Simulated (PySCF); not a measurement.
# C₂H₆N₂: electronic structure in real space, part 3 of 3

Aim: take C₂H₆N₂ and localise its valence orbitals, pull one bond apart with RHF, UHF and CASSCF and see where an electron leaves and enters.

PySCF 2.14.0; Gaussian basis, gas phase. Earlier steps stand in the parts before.

## Step 6: Removing and adding an electron (wB97X/def2-svpd)

The input, input.py:

```python
import numpy as np
from pyscf import gto, scf, dft
from pyscf.scf import atom_ks, atom_hf
from scipy.linalg import block_diag

def solve(mol, dm0=None, hcore=None):
    mf = (dft.UKS if mol.spin else dft.RKS)(mol, xc='wb97x')
    mf.grids.level = 3
    mf = mf.density_fit(auxbasis='def2-universal-jkfit')
    mf.conv_tol, mf.max_cycle = 1e-8, 80
    if hcore is not None:
        mf.get_hcore = lambda *args: hcore
    mf.kernel(dm0)
    if not mf.converged:
        mf = mf.newton().run(mf.mo_coeff, mf.mo_occ, max_cycle=30)
    assert mf.converged, 'SCF not converged'
    return mf

mol = gto.M(atom='''
C      1.78300     0.06958    -0.00027
N      0.44367    -0.43663    -0.00051
N     -0.44367     0.43663    -0.00051
C     -1.78300    -0.06958    -0.00027
H      2.28788    -0.33059     0.87975
H      2.28788    -0.33059    -0.88058
H      1.82571     1.16355     0.00606
H     -2.28788     0.33059     0.87975
H     -2.28788     0.33059    -0.88058
H     -1.82571    -1.16355     0.00606
''', basis='def2-svpd', charge=0, spin=0, verbose=4)
mf = solve(mol)
out = dict(e0=mf.e_tot, dm0=mf.make_rdm1(), c=mf.mo_coeff, occ=mf.mo_occ, eps=mf.mo_energy)
for name, dq, spin in [('cation', 1, 1), ('anion', -1, 1)]:
    ion = mol.copy().set(charge=mol.charge + dq, spin=spin).build()
    mi = solve(ion)
    if spin and dq > 0 and mol.nao < 130:
        c, _, stable, _ = mi.stability(return_status=True)
        if not stable:
            mi = solve(ion, mi.make_rdm1(c, mi.mo_occ))
    print(name, 'vertical energy change / eV', (mi.e_tot - mf.e_tot) * 27.211386)
    out.update({'e_' + name: mi.e_tot, 'dm_' + name: mi.make_rdm1(), 's2_' + name: mi.spin_square()[0], 'eps_' + name: mi.mo_energy, 'occ_' + name: mi.mo_occ})
# spherically averaged free atoms, for the promolecule
atm = atom_ks.get_atm_nrks(mol, xc='wb97x')
pro = block_diag(*[(atm[a[0]][2] * atm[a[0]][3]) @ atm[a[0]][2].T for a in mol._atom])
np.savez('result.npz', pro=pro, **out)
```

The run is started by

```console
$ OMP_NUM_THREADS=1 python input.py
```

The program printed:

```text
[ENV] PYSCF_TMPDIR <dir>
[ENV] PYSCF_MAX_MEMORY 1375
[INPUT] verbose = 4
[INPUT] num. atoms = 10
[INPUT] num. electrons = 32
[INPUT] charge = 0
[INPUT] spin (= nelec alpha-beta = 2S) = 0
[INPUT] symmetry False subgroup None
[INPUT] Mole.unit = angstrom
[INPUT] Symbol           X                Y                Z      unit          X                Y                Z       unit  Magmom
[INPUT]  1 C      1.783000000000   0.069580000000  -0.000270000000 AA    3.369381680100   0.131487143747  -0.000510226054 Bohr   0.0
[INPUT]  2 N      0.443670000000  -0.436630000000  -0.000510000000 AA    0.838414789686  -0.825111117769  -0.000963760324 Bohr   0.0
[INPUT]  3 N     -0.443670000000   0.436630000000  -0.000510000000 AA   -0.838414789686   0.825111117769  -0.000963760324 Bohr   0.0
[INPUT]  4 C     -1.783000000000  -0.069580000000  -0.000270000000 AA   -3.369381680100  -0.131487143747  -0.000510226054 Bohr   0.0
[INPUT]  5 H      2.287880000000  -0.330590000000   0.879750000000 AA    4.323466605870  -0.624724559520   1.662486558086 Bohr   0.0
[INPUT]  6 H      2.287880000000  -0.330590000000  -0.880580000000 AA    4.323466605870  -0.624724559520  -1.664055030770 Bohr   0.0
[INPUT]  7 H      1.825710000000   1.163550000000   0.006060000000 AA    3.450091882880   2.198790832238   0.011451740315 Bohr   0.0
[INPUT]  8 H     -2.287880000000   0.330590000000   0.879750000000 AA   -4.323466605870   0.624724559520   1.662486558086 Bohr   0.0
[INPUT]  9 H     -2.287880000000   0.330590000000  -0.880580000000 AA   -4.323466605870   0.624724559520  -1.664055030770 Bohr   0.0
[INPUT] 10 H     -1.825710000000  -1.163550000000   0.006060000000 AA   -3.450091882880  -2.198790832238   0.011451740315 Bohr   0.0

nuclear repulsion = 120.741526823401
number of shells = 56
number of NR pGTOs = 180
number of NR cGTOs = 128
basis = def2-svpd
ecp = {}

******** <class 'pyscf.df.df_jk.DFRKS'> ********
method = DFRKS
initial guess = minao
damping factor = 0
level_shift factor = 0
DIIS = <class 'pyscf.scf.diis.CDIIS'>
diis_start_cycle = 1
diis_space = 8
diis_damp = 0
SCF conv_tol = 1e-08
SCF conv_tol_grad = None
SCF max_cycles = 80
direct_scf = False
XC library pyscf.dft.libxc version 7.0.0
    S. Lehtola, C. Steigemann, M. J.T. Oliveira, and M. A.L. Marques.,  SoftwareX 7, 1–5 (2018)
XC functionals = wb97x
    J.-D. Chai and M. Head-Gordon.,  J. Chem. Phys. 128, 084106 (2008)
radial grids:
    Treutler-Ahlrichs [JCP 102, 346 (1995); DOI:10.1063/1.469408] (M4) radial grids

becke partition: Becke, JCP 88, 2547 (1988); DOI:10.1063/1.454033
pruning grids: <function nwchem_prune at 0xfba097697600>
grids dens level: 3
symmetrized grids: False
atomic radii adjust function: <function treutler_atomic_radii_adjust at 0xfba0976d0540>
small_rho_cutoff = 0
Set gradient conv threshold to 0.0001
Initial guess from minao.
tot grids = 114888
******** <class 'pyscf.df.df.DF'> ********
auxbasis = def2-universal-jkfit
******** <class 'pyscf.df.df.DF'> ********
auxbasis = auxmol.basis = def2-universal-jkfit
init E= -189.465745227872
[... the frontier-level lines of each cycle are left out ...]
cycle= 1 E= -189.076008777147  delta_E= 0.39  |g|= 0.236  |ddm|= 3.75
cycle= 2 E= -189.091044795708  delta_E= -0.015  |g|= 0.0686  |ddm|= 0.445
cycle= 3 E= -189.092156831274  delta_E= -0.00111  |g|= 0.0321  |ddm|= 0.144
cycle= 4 E= -189.092439383163  delta_E= -0.000283  |g|= 0.00761  |ddm|= 0.0518
cycle= 5 E= -189.092471310848  delta_E= -3.19e-05  |g|= 0.00194  |ddm|= 0.0332
cycle= 6 E= -189.092473584451  delta_E= -2.27e-06  |g|= 0.000673  |ddm|= 0.00905
cycle= 7 E= -189.092473902028  delta_E= -3.18e-07  |g|= 0.000125  |ddm|= 0.00383
cycle= 8 E= -189.092473915672  delta_E= -1.36e-08  |g|= 2.91e-05  |ddm|= 0.00077
cycle= 9 E= -189.092473916443  delta_E= -7.72e-10  |g|= 4.92e-06  |ddm|= 0.000184
Extra cycle  E= -189.092473916469  delta_E= -2.6e-11  |g|= 1.97e-06  |ddm|= 2.95e-05
converged SCF energy = -189.092473916469

******** <class 'pyscf.df.df_jk.DFUKS'> ********
method = DFUKS
initial guess = minao
damping factor = 0
level_shift factor = 0
DIIS = <class 'pyscf.scf.diis.CDIIS'>
diis_start_cycle = 1
diis_space = 8
diis_damp = 0
SCF conv_tol = 1e-08
SCF conv_tol_grad = None
SCF max_cycles = 80
direct_scf = False
number electrons alpha = 16  beta = 15
XC library pyscf.dft.libxc version 7.0.0
    S. Lehtola, C. Steigemann, M. J.T. Oliveira, and M. A.L. Marques.,  SoftwareX 7, 1–5 (2018)
XC functionals = wb97x
    J.-D. Chai and M. Head-Gordon.,  J. Chem. Phys. 128, 084106 (2008)
radial grids:
    Treutler-Ahlrichs [JCP 102, 346 (1995); DOI:10.1063/1.469408] (M4) radial grids

becke partition: Becke, JCP 88, 2547 (1988); DOI:10.1063/1.454033
pruning grids: <function nwchem_prune at 0xfba097697600>
grids dens level: 3
symmetrized grids: False
atomic radii adjust function: <function treutler_atomic_radii_adjust at 0xfba0976d0540>
small_rho_cutoff = 0
Set gradient conv threshold to 0.0001
tot grids = 114888
******** <class 'pyscf.df.df.DF'> ********
auxbasis = def2-universal-jkfit
******** <class 'pyscf.df.df.DF'> ********
auxbasis = auxmol.basis = def2-universal-jkfit
init E= -189.465745227873


cycle= 1 E= -188.671334359736  delta_E= 0.794  |g|= 0.385  |ddm|= 2.63
cycle= 2 E= -188.724909611055  delta_E= -0.0536  |g|= 0.261  |ddm|= 0.704
cycle= 3 E= -188.756839989912  delta_E= -0.0319  |g|= 0.0285  |ddm|= 0.318
cycle= 4 E= -188.757347854243  delta_E= -0.000508  |g|= 0.0138  |ddm|= 0.101
cycle= 5 E= -188.757464055512  delta_E= -0.000116  |g|= 0.00207  |ddm|= 0.0198
cycle= 6 E= -188.75747164624  delta_E= -7.59e-06  |g|= 0.000576  |ddm|= 0.00762
cycle= 7 E= -188.757472461777  delta_E= -8.16e-07  |g|= 0.000141  |ddm|= 0.00204
...


cycle= 1 E= -188.970606965333  delta_E= 0.495  |g|= 0.335  |ddm|= 2.71
cycle= 2 E= -188.993144207069  delta_E= -0.0225  |g|= 0.345  |ddm|= 1.98
cycle= 3 E= -189.047651757842  delta_E= -0.0545  |g|= 0.0292  |ddm|= 0.842
cycle= 4 E= -189.048370543052  delta_E= -0.000719  |g|= 0.0123  |ddm|= 0.17
cycle= 5 E= -189.048519115504  delta_E= -0.000149  |g|= 0.00495  |ddm|= 0.0789
cycle= 6 E= -189.048551424143  delta_E= -3.23e-05  |g|= 0.00141  |ddm|= 0.0472
cycle= 7 E= -189.048556754965  delta_E= -5.33e-06  |g|= 0.00037  |ddm|= 0.0296
cycle= 8 E= -189.04855721757  delta_E= -4.63e-07  |g|= 0.000103  |ddm|= 0.0103
cycle= 9 E= -189.048557256528  delta_E= -3.9e-08  |g|= 2.99e-05  |ddm|= 0.00323
cycle= 10 E= -189.048557260427  delta_E= -3.9e-09  |g|= 8.64e-06  |ddm|= 0.000997
Extra cycle  E= -189.048557260653  delta_E= -2.26e-10  |g|= 4.67e-06  |ddm|= 0.000135
converged SCF energy = -189.048557260653  <S^2> = 0.75556061  2S+1 = 2.0055529
anion vertical energy change / eV 1.195033073246587
Spherically averaged atomic KS for {'N', 'H', 'C'}

******** <class 'pyscf.scf.atom_ks.AtomSphAverageRKS'> ********
method = AtomSphAverageRKS
initial guess = vsap
damping factor = 0
level_shift factor = 0
diis_start_cycle = 1
diis_space = 12
SCF conv_tol = 1e-09
SCF conv_tol_grad = None
SCF max_cycles = 50
direct_scf = True
direct_scf_tol = 1e-13
XC library pyscf.dft.libxc version 7.0.0
    S. Lehtola, C. Steigemann, M. J.T. Oliveira, and M. A.L. Marques.,  SoftwareX 7, 1–5 (2018)
XC functionals = wb97x
    J.-D. Chai and M. Head-Gordon.,  J. Chem. Phys. 128, 084106 (2008)
radial grids:
    Treutler-Ahlrichs [JCP 102, 346 (1995); DOI:10.1063/1.469408] (M4) radial grids

becke partition: Becke, JCP 88, 2547 (1988); DOI:10.1063/1.454033
pruning grids: <function nwchem_prune at 0xfba097697600>
grids dens level: 3
symmetrized grids: False
atomic radii adjust function: <function treutler_atomic_radii_adjust at 0xfba0976d0540>
User specified grid scheme (100, 434)
small_rho_cutoff = 0
Set gradient conv threshold to 3.16228e-05
tot grids = 24752
init E= 83.213083830754
cycle= 1 E= 83.1937981800483  delta_E= -0.0193  |g|=    0  |ddm|= 0.408
cycle= 2 E= 83.1915676945512  delta_E= -0.00223  |g|=    0  |ddm|= 0.174
cycle= 3 E= 83.1913104884386  delta_E= -0.000257  |g|=    0  |ddm|= 0.0483
cycle= 4 E= 83.1912788554099  delta_E= -3.16e-05  |g|=    0  |ddm|= 0.0202
cycle= 5 E= 83.1912749288325  delta_E= -3.93e-06  |g|=    0  |ddm|= 0.00617
cycle= 6 E= 83.1912744348182  delta_E= -4.94e-07  |g|=    0  |ddm|= 0.00243
cycle= 7 E= 83.1912743724283  delta_E= -6.24e-08  |g|=    0  |ddm|= 0.000799
cycle= 8 E= 83.1912743645259  delta_E= -7.9e-09  |g|=    0  |ddm|= 0.000301
cycle= 9 E= 83.1912743635239  delta_E= -1e-09  |g|=    0  |ddm|= 0.000103
cycle= 10 E= 83.1912743633897  delta_E= -1.34e-10  |g|=    0  |ddm|= 2e-05
Extra cycle  E= 83.1912743633798  delta_E= -9.92e-12  |g|=    0  |ddm|= 1.07e-05
Atomic HF for atom  C  converged. SCF energy = 83.1912743633798

******** <class 'pyscf.scf.atom_ks.AtomSphAverageRKS'> ********
method = AtomSphAverageRKS
initial guess = vsap
damping factor = 0
level_shift factor = 0
diis_start_cycle = 1
diis_space = 12
SCF conv_tol = 1e-09
SCF conv_tol_grad = None
SCF max_cycles = 50
direct_scf = True
direct_scf_tol = 1e-13
XC library pyscf.dft.libxc version 7.0.0
    S. Lehtola, C. Steigemann, M. J.T. Oliveira, and M. A.L. Marques.,  SoftwareX 7, 1–5 (2018)
XC functionals = wb97x
    J.-D. Chai and M. Head-Gordon.,  J. Chem. Phys. 128, 084106 (2008)
radial grids:
    Treutler-Ahlrichs [JCP 102, 346 (1995); DOI:10.1063/1.469408] (M4) radial grids

becke partition: Becke, JCP 88, 2547 (1988); DOI:10.1063/1.454033
pruning grids: <function nwchem_prune at 0xfba097697600>
grids dens level: 3
symmetrized grids: False
atomic radii adjust function: <function treutler_atomic_radii_adjust at 0xfba0976d0540>
User specified grid scheme (100, 434)
small_rho_cutoff = 0
Set gradient conv threshold to 3.16228e-05
tot grids = 24536
init E= 66.5902705142264
cycle= 1 E= 66.5836668056478  delta_E= -0.0066  |g|=    0  |ddm|= 0.252
cycle= 2 E= 66.5824979779007  delta_E= -0.00117  |g|=    0  |ddm|= 0.105
cycle= 3 E= 66.5822430623388  delta_E= -0.000255  |g|=    0  |ddm|= 0.0486
cycle= 4 E= 66.5821849286535  delta_E= -5.81e-05  |g|=    0  |ddm|= 0.0238
cycle= 5 E= 66.5821716385888  delta_E= -1.33e-05  |g|=    0  |ddm|= 0.0112
cycle= 6 E= 66.5821685892595  delta_E= -3.05e-06  |g|=    0  |ddm|= 0.00542
cycle= 7 E= 66.5821678901318  delta_E= -6.99e-07  |g|=    0  |ddm|= 0.00258
cycle= 8 E= 66.5821677297506  delta_E= -1.6e-07  |g|=    0  |ddm|= 0.00124
cycle= 9 E= 66.5821676929672  delta_E= -3.68e-08  |g|=    0  |ddm|= 0.000593
cycle= 10 E= 66.58216768453  delta_E= -8.44e-09  |g|=    0  |ddm|= 0.000284
cycle= 11 E= 66.5821676825947  delta_E= -1.94e-09  |g|=    0  |ddm|= 0.000136
cycle= 12 E= 66.5821676820323  delta_E= -5.62e-10  |g|=    0  |ddm|= 3.73e-05
Extra cycle  E= 66.5821676820219  delta_E= -1.04e-11  |g|=    0  |ddm|= 1e-05
Atomic HF for atom  N  converged. SCF energy = 66.5821676820219

******** <class 'pyscf.scf.atom_ks.AtomSphAverageRKS'> ********
method = AtomSphAverageRKS
initial guess = vsap
damping factor = 0
level_shift factor = 0
diis_start_cycle = 1
diis_space = 12
SCF conv_tol = 1e-09
SCF conv_tol_grad = None
SCF max_cycles = 50
direct_scf = True
direct_scf_tol = 1e-13
XC library pyscf.dft.libxc version 7.0.0
    S. Lehtola, C. Steigemann, M. J.T. Oliveira, and M. A.L. Marques.,  SoftwareX 7, 1–5 (2018)
XC functionals = wb97x
    J.-D. Chai and M. Head-Gordon.,  J. Chem. Phys. 128, 084106 (2008)
radial grids:
    Treutler-Ahlrichs [JCP 102, 346 (1995); DOI:10.1063/1.469408] (M4) radial grids

becke partition: Becke, JCP 88, 2547 (1988); DOI:10.1063/1.454033
pruning grids: <function nwchem_prune at 0xfba097697600>
grids dens level: 3
symmetrized grids: False
atomic radii adjust function: <function treutler_atomic_radii_adjust at 0xfba0976d0540>
User specified grid scheme (100, 434)
small_rho_cutoff = 0
Set gradient conv threshold to 3.16228e-05
tot grids = 26240
init E= 120.357704312207
cycle= 1 E= 120.351782764361  delta_E= -0.00592  |g|=    0  |ddm|= 0.169
cycle= 2 E= 120.351765477405  delta_E= -1.73e-05  |g|=    0  |ddm|= 0.00891
cycle= 3 E= 120.351765411561  delta_E= -6.58e-08  |g|=    0  |ddm|= 0.000549
cycle= 4 E= 120.351765411306  delta_E= -2.55e-10  |g|=    0  |ddm|= 3.42e-05
Extra cycle  E= 120.351765411305  delta_E= -9.81e-13  |g|=    0  |ddm|= 2.13e-06
Atomic HF for atom  H  converged. SCF energy = 120.351765411305
```

It took 3.7 min on 1 thread of Arm Neoverse V1, shared host; peak memory 0.71 GiB.

The free atoms at the end serve only for the promolecule density; their printed energies are not used.

## Step 7: Analysis of result.npz

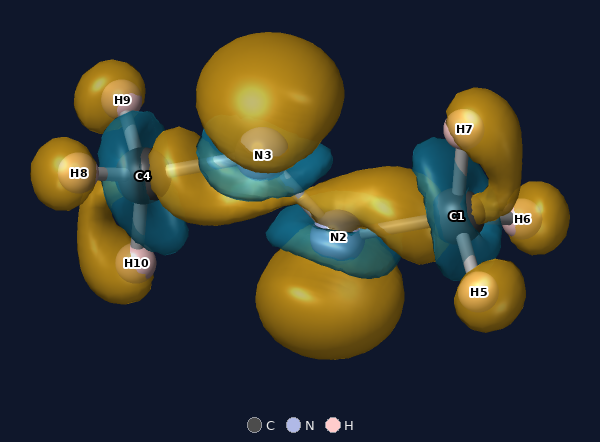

Fukui function f⁻ = ρ(N) − ρ(N−1) at fixed geometry, surfaces at ±0.03 e/Å³ (yellow positive, teal negative).

Which sites does the map favour for electrophilic attack?

f⁻ (Hirshfeld-condensed), largest first: N2 and N3 (0.26 each), C1 and C4 (0.07 each) and H7 and H10 (0.06 each); the vertical ionisation energy is 9.12 eV. Orbital relaxation makes it negative in places (0.23 e in all).

```tsv
atom	f⁻	charge
C1	+0.07	−0.09
N2	+0.26	−0.05
N3	+0.26	−0.05
C4	+0.07	−0.09
H5	+0.06	+0.05
H6	+0.06	+0.05
H7	+0.06	+0.04
H8	+0.06	+0.05
H9	+0.06	+0.05
H10	+0.06	+0.04
```

## Step 8: What came out

The summary covers parts 1 to 3.

```
                                                quantity           value
localised occupied orbitals above −45 eV (PBE/def2-tzvp)              12
 cost of the stretch to 4.1 Å, CASSCF and RHF (6-311g**)  2.6 and 7.3 eV
            vertical ionisation energy (wB97X/def2-svpd)         9.12 eV
```

RHF rises too steeply at long distance, since it keeps both electrons in one orbital and so mixes in ionic fragments. The ionisation energy from two SCF runs, 9.12 eV, lies 0.0 eV below −ε(HOMO) = 9.12 eV of the same level, wB97X/def2-svpd. All values hold at the given geometry, in the gas phase.
